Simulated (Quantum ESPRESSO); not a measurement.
## Band-structure run of TeO₂ (part 1 of 2)

- system: TeO₂ (P4₁2₁2, 12 atoms in the cell)
- method: Kohn-Sham DFT of a periodic cell, LDA, GBRV 1.5 LDA, no spin polarisation (Quantum ESPRESSO 7.5)

The structure derives from an entry of the Crystallography Open Database.

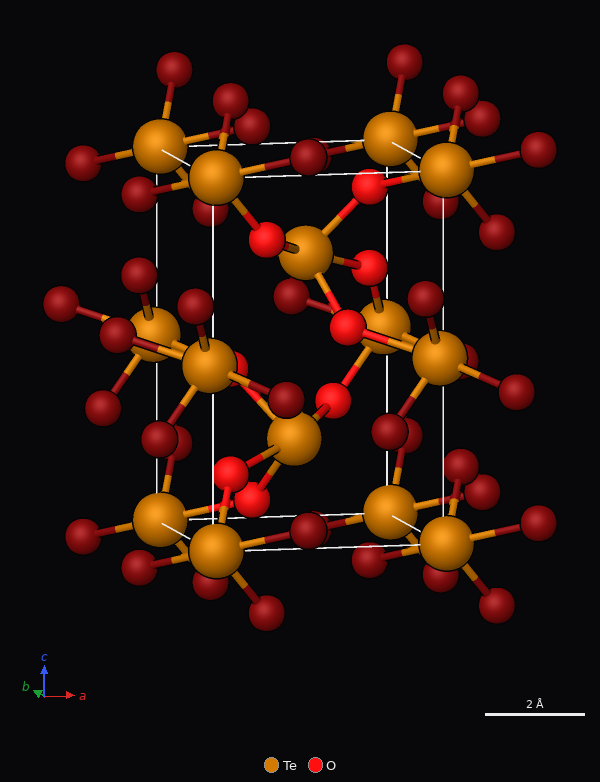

The input geometry (ball-and-stick view of the cell of the calculation, seen slightly off an axis; neighbours outside the cell are drawn fainter). An atom can appear more than once, as a periodic image. Near neighbours in the periodic cell (some may lie outside the picture): Te has 4 O at 1.92 to 2.09 Å; O has 2 Te at 1.92 to 2.09 Å.

Input file:
```
&CONTROL
  calculation = 'scf'
  prefix = 'pwscf'
  outdir = './tmp'
  pseudo_dir = './pseudo'
  tprnfor = .true.
  tstress = .true.
  disk_io = 'low'
/
&SYSTEM
  ibrav = 0
  celldm(1) = 8
  nat = 12
  ntyp = 2
  ecutwfc = 45
  ecutrho = 360
  nbnd = 48
  occupations = 'smearing'
  smearing = 'fd'
  degauss = 0.00367493
/
&ELECTRONS
  conv_thr = 2.4d-09
  electron_maxstep = 120
  mixing_beta = 0.5
/
ATOMIC_SPECIES
Te   127.6000 te_lda_v1.uspp.F.UPF
O     15.9990 o_lda_v1.2.uspp.F.UPF
CELL_PARAMETERS alat
  1.1328908117131   0.0000000000000   0.0000000000000
  0.0000000000000   1.1328908117131   0.0000000000000
  0.0000000000000   0.0000000000000   1.8013814282995
ATOMIC_POSITIONS crystal
Te     0.5200000000    0.4800000000    0.7500000000
Te     0.9800000000    0.9800000000    0.5000000000
Te     0.4800000000    0.5200000000    0.2500000000
Te     0.0200000000    0.0200000000    0.0000000000
O      0.2680000000    0.1420000000    0.8180000000
O      0.3580000000    0.7680000000    0.0680000000
O      0.7320000000    0.8580000000    0.3180000000
O      0.6420000000    0.2320000000    0.5680000000
O      0.7680000000    0.3580000000    0.9320000000
O      0.8580000000    0.7320000000    0.6820000000
O      0.2320000000    0.6420000000    0.4320000000
O      0.1420000000    0.2680000000    0.1820000000
K_POINTS automatic
6 6 4 0 0 0
```

File bands.in:
```
&CONTROL
  calculation = 'bands'
  prefix = 'pwscf'
  outdir = './tmp'
  pseudo_dir = './pseudo'
  disk_io = 'low'
  verbosity = 'high'
/
&SYSTEM
  ibrav = 0
  celldm(1) = 8
  nat = 12
  ntyp = 2
  ecutwfc = 45
  ecutrho = 360
  nbnd = 48
  occupations = 'smearing'
  smearing = 'fd'
  degauss = 0.00367493
/
&ELECTRONS
  conv_thr = 1d-08
  electron_maxstep = 120
  mixing_beta = 0.5
  diago_full_acc = .true.
  startingwfc = 'random'
/
ATOMIC_SPECIES
Te   127.6000 te_lda_v1.uspp.F.UPF
O     15.9990 o_lda_v1.2.uspp.F.UPF
CELL_PARAMETERS alat
  1.1328908117131   0.0000000000000   0.0000000000000
  0.0000000000000   1.1328908117131   0.0000000000000
  0.0000000000000   0.0000000000000   1.8013814282995
ATOMIC_POSITIONS crystal
Te     0.5200000000    0.4800000000    0.7500000000
Te     0.9800000000    0.9800000000    0.5000000000
Te     0.4800000000    0.5200000000    0.2500000000
Te     0.0200000000    0.0200000000    0.0000000000
O      0.2680000000    0.1420000000    0.8180000000
O      0.3580000000    0.7680000000    0.0680000000
O      0.7320000000    0.8580000000    0.3180000000
O      0.6420000000    0.2320000000    0.5680000000
O      0.7680000000    0.3580000000    0.9320000000
O      0.8580000000    0.7320000000    0.6820000000
O      0.2320000000    0.6420000000    0.4320000000
O      0.1420000000    0.2680000000    0.1820000000
K_POINTS crystal
60
 0.0000000000  0.0000000000  0.0000000000 1
 0.0000000000  0.0833333333  0.0000000000 1
 0.0000000000  0.1666666667  0.0000000000 1
 0.0000000000  0.2500000000  0.0000000000 1
 0.0000000000  0.3333333333  0.0000000000 1
 0.0000000000  0.4166666667  0.0000000000 1
 0.0000000000  0.5000000000  0.0000000000 1
 0.0833333333  0.5000000000  0.0000000000 1
 0.1666666667  0.5000000000  0.0000000000 1
 0.2500000000  0.5000000000  0.0000000000 1
 0.3333333333  0.5000000000  0.0000000000 1
 0.4166666667  0.5000000000  0.0000000000 1
 0.5000000000  0.5000000000  0.0000000000 1
 0.4444444444  0.4444444444  0.0000000000 1
 0.3888888889  0.3888888889  0.0000000000 1
 0.3333333333  0.3333333333  0.0000000000 1
 0.2777777778  0.2777777778  0.0000000000 1
 0.2222222222  0.2222222222  0.0000000000 1
 0.1666666667  0.1666666667  0.0000000000 1
 0.1111111111  0.1111111111  0.0000000000 1
 0.0555555556  0.0555555556  0.0000000000 1
 0.0000000000  0.0000000000  0.0000000000 1
 0.0000000000  0.0000000000  0.1250000000 1
 0.0000000000  0.0000000000  0.2500000000 1
 0.0000000000  0.0000000000  0.3750000000 1
 0.0000000000  0.0000000000  0.5000000000 1
 0.0000000000  0.0833333333  0.5000000000 1
 0.0000000000  0.1666666667  0.5000000000 1
 0.0000000000  0.2500000000  0.5000000000 1
 0.0000000000  0.3333333333  0.5000000000 1
 0.0000000000  0.4166666667  0.5000000000 1
 0.0000000000  0.5000000000  0.5000000000 1
 0.0714285714  0.5000000000  0.5000000000 1
 0.1428571429  0.5000000000  0.5000000000 1
 0.2142857143  0.5000000000  0.5000000000 1
 0.2857142857  0.5000000000  0.5000000000 1
 0.3571428571  0.5000000000  0.5000000000 1
 0.4285714286  0.5000000000  0.5000000000 1
 0.5000000000  0.5000000000  0.5000000000 1
 0.4545454545  0.4545454545  0.5000000000 1
 0.4090909091  0.4090909091  0.5000000000 1
 0.3636363636  0.3636363636  0.5000000000 1
 0.3181818182  0.3181818182  0.5000000000 1
 0.2727272727  0.2727272727  0.5000000000 1
 0.2272727273  0.2272727273  0.5000000000 1
 0.1818181818  0.1818181818  0.5000000000 1
 0.1363636364  0.1363636364  0.5000000000 1
 0.0909090909  0.0909090909  0.5000000000 1
 0.0454545455  0.0454545455  0.5000000000 1
 0.0000000000  0.0000000000  0.5000000000 1
 0.0000000000  0.5000000000  0.0000000000 1
 0.0000000000  0.5000000000  0.1250000000 1
 0.0000000000  0.5000000000  0.2500000000 1
 0.0000000000  0.5000000000  0.3750000000 1
 0.0000000000  0.5000000000  0.5000000000 1
 0.5000000000  0.5000000000  0.0000000000 1
 0.5000000000  0.5000000000  0.1250000000 1
 0.5000000000  0.5000000000  0.2500000000 1
 0.5000000000  0.5000000000  0.3750000000 1
 0.5000000000  0.5000000000  0.5000000000 1
```

Run as:
```bash
OMP_NUM_THREADS=1 mpirun -n 2 pw.x -nk 2 -in pw.in > pw.out
OMP_NUM_THREADS=1 mpirun -n 2 pw.x -nk 2 -in bands.in > bands.out
```

Log:
```
This program is part of the open-source Quantum ESPRESSO suite
     for quantum simulation of materials; please cite
         "P. Giannozzi et al., J. Phys.:Condens. Matter 21 395502 (2009);
         "P. Giannozzi et al., J. Phys.:Condens. Matter 29 465901 (2017);
         "P. Giannozzi et al., J. Chem. Phys. 152 154105 (2020);
          URL
     in publications or presentations arising from this work. More details at

     Message from routine setup:
     using ibrav=0 with symmetry is DISCOURAGED, use correct ibrav instead

     K-points division:     npool     =       2
     Subspace diagonalization in iterative solution of the eigenvalue problem:
     a serial algorithm will be used

     G-vector sticks info
     --------------------
     sticks:   dense  smooth     PW     G-vecs:    dense   smooth      PW
     Sum        2361    1185    349               136527    48365    7613

     Using Slab Decomposition

     bravais-lattice index     =            0
     lattice parameter (alat)  =       8.0000  a.u.
     unit-cell volume          =    1183.7275 (a.u.)^3
     number of atoms/cell      =           12
     number of atomic types    =            2
     number of electrons       =        72.00
     number of Kohn-Sham states=           48
     kinetic-energy cutoff     =      45.0000  Ry
     charge density cutoff     =     360.0000  Ry
     scf convergence threshold =      2.4E-09
     mixing beta               =       0.5000
     number of iterations used =            8  plain     mixing
     Exchange-correlation= SLA  PZ   NOGX NOGC
                           (   1   1   0   0   0   0   0)

     celldm(1)=   8.000000  celldm(2)=   0.000000  celldm(3)=   0.000000
     celldm(4)=   0.000000  celldm(5)=   0.000000  celldm(6)=   0.000000

     crystal axes: (cart. coord. in units of alat)
               a(1) = (   1.132891   0.000000   0.000000 )
               a(2) = (   0.000000   1.132891   0.000000 )
               a(3) = (   0.000000   0.000000   1.801381 )

     reciprocal axes: (cart. coord. in units 2 pi/alat)
               b(1) = (  0.882698  0.000000  0.000000 )
               b(2) = (  0.000000  0.882698  0.000000 )
               b(3) = (  0.000000  0.000000  0.555130 )

     PseudoPot. # 1 for Te read from file:
     te_lda_v1.uspp.F.UPF
     Pseudo is Ultrasoft + core correction, Zval =  6.0
     Generated by new atomic code, or converted to UPF format
     Using radial grid of  891 points,  5 beta functions with:
                l(1) =   0
                l(2) =   0
                l(3) =   1
                l(4) =   1
                l(5) =   2
     Q(r) pseudized with  6 coefficients,  rinner =    1.800   1.800   1.800
                                                       1.800   1.800

     PseudoPot. # 2 for O  read from file:
     o_lda_v1.2.uspp.F.UPF
     Pseudo is Ultrasoft + core correction, Zval =  6.0
     Generated by new atomic code, or converted to UPF format
     Using radial grid of  737 points,  5 beta functions with:
                l(1) =   0
                l(2) =   0
                l(3) =   1
                l(4) =   1
                l(5) =   2
     Q(r) pseudized with  8 coefficients,  rinner =    0.900   0.900   0.900
                                                       0.900   0.900

     atomic species   valence    mass     pseudopotential
     Te                6.00   127.60000     Te( 1.00)
     O                 6.00    15.99900     O ( 1.00)

      8 Sym. Ops. (no inversion) found ( 6 have fractional translation)

   Cartesian axes

     site n.     atom                  positions (alat units)
         1        Te     tau(   1) = (   0.5891032   0.5437876   1.3510361  )
         2        Te     tau(   2) = (   1.1102330   1.1102330   0.9006907  )
         3        Te     tau(   3) = (   0.5437876   0.5891032   0.4503454  )
         4        Te     tau(   4) = (   0.0226578   0.0226578   0.0000000  )
         5        O      tau(   5) = (   0.3036147   0.1608705   1.4735300  )
         6        O      tau(   6) = (   0.4055749   0.8700601   0.1224939  )
         7        O      tau(   7) = (   0.8292761   0.9720203   0.5728393  )
         8        O      tau(   8) = (   0.7273159   0.2628307   1.0231847  )
         9        O      tau(   9) = (   0.8700601   0.4055749   1.6788875  )
        10        O      tau(  10) = (   0.9720203   0.8292761   1.2285421  )
        11        O      tau(  11) = (   0.2628307   0.7273159   0.7781968  )
        12        O      tau(  12) = (   0.1608705   0.3036147   0.3278514  )

     number of k points=    30  Fermi-Dirac smearing, width (Ry)=  0.0037
                       cart. coord. in units 2pi/alat
        k(    1) = (   0.0000000   0.0000000   0.0000000), wk =   0.0138889
        k(    2) = (   0.0000000   0.0000000   0.1387824), wk =   0.0277778
        k(    3) = (   0.0000000   0.0000000  -0.2775648), wk =   0.0138889
        k(    4) = (   0.0000000   0.1471163   0.0000000), wk =   0.0555556
        k(    5) = (   0.0000000   0.1471163   0.1387824), wk =   0.1111111
        k(    6) = (   0.0000000   0.1471163  -0.2775648), wk =   0.0555556
        k(    7) = (   0.0000000   0.2942325   0.0000000), wk =   0.0555556
        k(    8) = (   0.0000000   0.2942325   0.1387824), wk =   0.1111111
        k(    9) = (   0.0000000   0.2942325  -0.2775648), wk =   0.0555556
        k(   10) = (   0.0000000  -0.4413488   0.0000000), wk =   0.0277778
        k(   11) = (   0.0000000  -0.4413488   0.1387824), wk =   0.0555556
        k(   12) = (   0.0000000  -0.4413488  -0.2775648), wk =   0.0277778
        k(   13) = (   0.1471163   0.1471163   0.0000000), wk =   0.0555556
        k(   14) = (   0.1471163   0.1471163   0.1387824), wk =   0.1111111
        k(   15) = (   0.1471163   0.1471163  -0.2775648), wk =   0.0555556
        k(   16) = (   0.1471163   0.2942325   0.0000000), wk =   0.1111111
        k(   17) = (   0.1471163   0.2942325   0.1387824), wk =   0.2222222
        k(   18) = (   0.1471163   0.2942325  -0.2775648), wk =   0.1111111
        k(   19) = (   0.1471163  -0.4413488   0.0000000), wk =   0.0555556
        k(   20) = (   0.1471163  -0.4413488   0.1387824), wk =   0.1111111
        k(   21) = (   0.1471163  -0.4413488  -0.2775648), wk =   0.0555556
        k(   22) = (   0.2942325   0.2942325   0.0000000), wk =   0.0555556
        k(   23) = (   0.2942325   0.2942325   0.1387824), wk =   0.1111111
        k(   24) = (   0.2942325   0.2942325  -0.2775648), wk =   0.0555556
        k(   25) = (   0.2942325  -0.4413488   0.0000000), wk =   0.0555556
        k(   26) = (   0.2942325  -0.4413488   0.1387824), wk =   0.1111111
        k(   27) = (   0.2942325  -0.4413488  -0.2775648), wk =   0.0555556
        k(   28) = (  -0.4413488  -0.4413488   0.0000000), wk =   0.0138889
        k(   29) = (  -0.4413488  -0.4413488   0.1387824), wk =   0.0277778
        k(   30) = (  -0.4413488  -0.4413488  -0.2775648), wk =   0.0138889

     Dense  grid:   136527 G-vectors     FFT dimensions: (  60,  60,  96)

     Smooth grid:    48365 G-vectors     FFT dimensions: (  40,  40,  64)

     Initial potential from superposition of free atoms

     starting charge      71.9993, renormalised to      72.0000
     Starting wfcs are   48 randomized atomic wfcs

     Self-consistent Calculation

     iteration #  1     ecut=    45.00 Ry     beta= 0.50
     Davidson diagonalization with overlap
     ethr =  1.00E-02,  avg # of iterations =  2.1

     total energy              =    -362.46408041 Ry
     estimated scf accuracy    <       4.13839750 Ry

     iteration #  2     ecut=    45.00 Ry     beta= 0.50
     Davidson diagonalization with overlap
     ethr =  5.75E-03,  avg # of iterations =  2.0

     total energy              =    -363.68896069 Ry
     estimated scf accuracy    <       1.70668245 Ry

     iteration #  3     ecut=    45.00 Ry     beta= 0.50
     Davidson diagonalization with overlap
     ethr =  2.37E-03,  avg # of iterations =  2.0

     total energy              =    -363.97715201 Ry
     estimated scf accuracy    <       0.02738029 Ry

     iteration #  4     ecut=    45.00 Ry     beta= 0.50
     Davidson diagonalization with overlap
     ethr =  3.80E-05,  avg # of iterations =  2.5

     total energy              =    -363.98219870 Ry
     estimated scf accuracy    <       0.00239028 Ry

     iteration #  5     ecut=    45.00 Ry     beta= 0.50
     Davidson diagonalization with overlap
     ethr =  3.32E-06,  avg # of iterations =  4.2

     total energy              =    -363.98241098 Ry
     estimated scf accuracy    <       0.00016045 Ry

     iteration #  6     ecut=    45.00 Ry     beta= 0.50
     Davidson diagonalization with overlap
     ethr =  2.23E-07,  avg # of iterations =  3.1

     total energy              =    -363.98246136 Ry
     estimated scf accuracy    <       0.00002360 Ry

     iteration #  7     ecut=    45.00 Ry     beta= 0.50
     Davidson diagonalization with overlap
     ethr =  3.28E-08,  avg # of iterations =  2.6

     total energy              =    -363.98246498 Ry
     estimated scf accuracy    <       0.00000054 Ry

     iteration #  8     ecut=    45.00 Ry     beta= 0.50
     Davidson diagonalization with overlap
     ethr =  7.50E-10,  avg # of iterations =  3.7

     total energy              =    -363.98246526 Ry
     estimated scf accuracy    <       0.00000017 Ry

     iteration #  9     ecut=    45.00 Ry     beta= 0.50
     Davidson diagonalization with overlap
     ethr =  2.38E-10,  avg # of iterations =  2.0

     total energy              =    -363.98246530 Ry
     estimated scf accuracy    <       0.00000002 Ry

     iteration # 10     ecut=    45.00 Ry     beta= 0.50
     Davidson diagonalization with overlap
     ethr =  2.91E-11,  avg # of iterations =  2.0

     End of self-consistent calculation

          k = 0.0000 0.0000 0.0000 (  6091 PWs)   bands (ev):

   -13.9236 -12.7619 -12.7619 -11.3427 -11.2021 -11.1935 -11.1935 -11.0649
    -6.5639  -4.7143  -4.7143  -1.1442  -0.8240   0.0325   0.4173   0.4173
     1.1001   1.3647   1.4581   1.4581   2.6153   2.6703   2.6703   2.6999
     3.3791   3.5837   3.5837   3.8245   4.5209   4.5527   4.5527   4.5989
     4.9690   4.9690   5.1983   5.2459   8.6792   9.8609  10.1321  10.1321
    10.6608  10.6608  11.0588  12.1454  12.5425  12.5425  13.3536  13.6219

          k = 0.0000 0.0000 0.1388 (  6043 PWs)   bands (ev):

   -13.8405 -13.2253 -12.2685 -11.4251 -11.3393 -11.2777 -11.0798 -10.9785
    -6.4655  -5.5531  -3.6776  -1.4384  -1.0317  -0.1977   0.2771   0.8156
     1.3083   1.3372   1.5437   1.8845   2.2973   2.4910   2.7490   2.8458
     3.1102   3.1200   3.7531   3.8135   4.0248   4.3375   4.8888   4.9579
     5.0787   5.1070   5.2723   5.3837   8.8463   9.8351  10.0229  10.0638
    10.4771  10.8043  11.1704  11.9329  12.1674  12.7070  13.1163  13.9236

          k = 0.0000 0.0000-0.2776 (  6078 PWs)   bands (ev):

   -13.5994 -13.5994 -11.8072 -11.8072 -11.3226 -11.3226 -10.9836 -10.9836
    -6.1407  -6.1407  -2.5327  -2.5327  -0.7045  -0.7045   0.5769   0.5769
     1.7373   1.7373   1.8418   1.8418   2.1244   2.1244   2.6285   2.6285
     3.1701   3.1701   3.5084   3.5084   4.1846   4.1846   4.9620   4.9620
     5.3253   5.3253   5.3882   5.3882   9.3334   9.3334  10.1604  10.1604
    10.3592  10.3592  11.8897  11.8897  11.9568  11.9568  13.6998  13.6998

          k = 0.0000 0.1471 0.0000 (  6055 PWs)   bands (ev):

   -13.8398 -12.7989 -12.6862 -11.5211 -11.3608 -11.3514 -11.0526 -10.9135
    -6.3942  -4.8247  -4.5502  -1.3655  -1.1059  -0.3131   0.4078   0.5374
     1.0222   1.2994   1.6390   1.6969   2.5662   2.5779   2.8941   3.0659
     3.2614   3.3125   3.7648   3.9630   4.3862   4.4192   4.7262   4.7942
     4.9800   4.9955   5.1996   5.4613   8.6722   9.5932   9.9501  10.2201
    10.7771  10.8517  11.1528  12.0043  12.3183  12.7261  13.2569  13.4529

          k = 0.0000 0.1471 0.1388 (  6040 PWs)   bands (ev):
```

Run time: the LDA band structure behind this (12 atoms in its input) took 2.1 min of wall time on 2 MPI ranks of AMD EPYC 9R45 (Zen 5). The host was shared with other jobs.
